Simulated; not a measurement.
# The crystal structure of Ta₃Ge

Ta₃Ge, tetragonal, space group P4₂/n (No. 86), with a = 10.207 Å and c = 5.212 Å. This is the relaxed structure, by PBEsol.

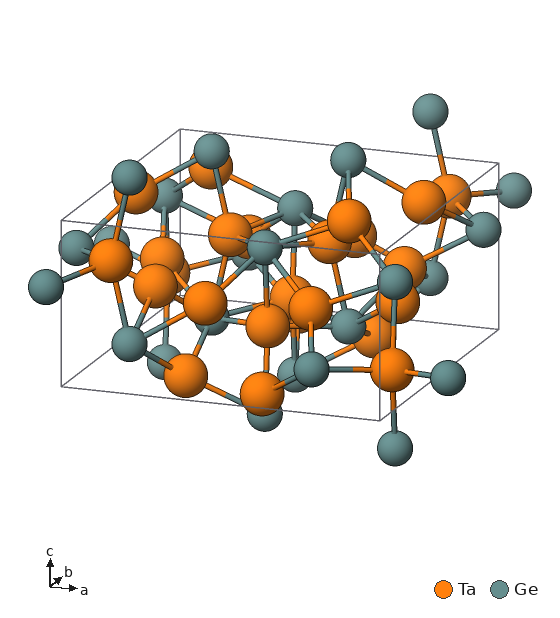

The frame is the conventional cell. Atoms beyond the cell are drawn where they complete the neighbours of those inside.

Of the 24 Ta atoms in the cell, 8 have four Ge neighbours, 2.59–2.69 Å away. 8 have two Ge neighbours, 2.62–2.67 Å away. The other 8 have three Ge neighbours, two at 2.59–2.66 Å and one at 2.85 Å. Each Ge is bound to nine Ta. The bonds link all atoms into one three-dimensional net.

With 8 formula units in a cell of 543.0 Å³ the density is 15.06 g/cm³. Whether Ta₃Ge takes this structure at room conditions isn't tested here.

Measured cost: 11 min on 4 threads of Arm Neoverse V1, shared host (cell relaxation, PBEsol, Ta3Ge, 32 atoms, k-mesh 4×4×8, cutoff 420 eV).
